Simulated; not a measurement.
# Atomic motion in the optical modes of EuCd₂Sb₂

EuCd₂Sb₂, trigonal, space group P3̄m1 (No. 164). The arrows show how the atoms move in three of the vibrations at the zone centre; half a period later all arrows turn round. Modes computed with r²SCAN (a plane-wave cutoff of 500 eV and 12 × 12 × 6 k-points), at the computed lattice constants.

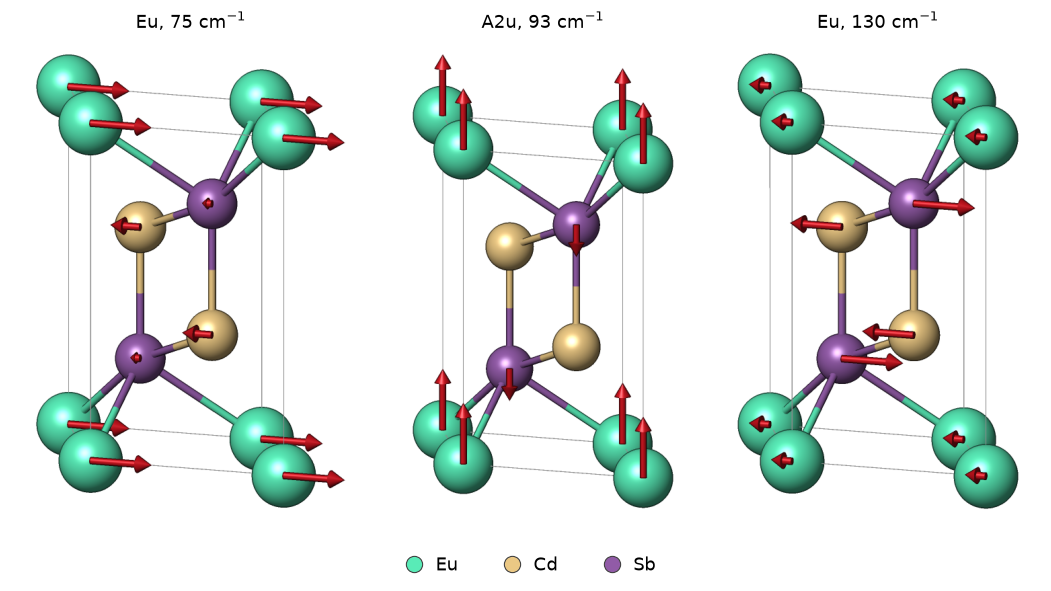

- The Eu mode at 75 cm⁻¹ is twofold, so the motion can also point elsewhere; in it Eu has 71 % of the kinetic energy.
- The A2u mode at 93 cm⁻¹: Eu has 68 % of the kinetic energy.
- The Eu mode at 130 cm⁻¹ is twofold, so the motion can also point elsewhere; in it Sb has 57 % of the kinetic energy.

The run is spin-polarised and ferromagnetic; other magnetic orders weren't compared here.

Measured cost: 34 min on 4 threads of AMD EPYC (Zen 3), shared host (finite-displacement phonons, r2SCAN, spin-polarised, EuCd2Sb2, 5 atoms, k-mesh 12×12×6, cutoff 500 eV).
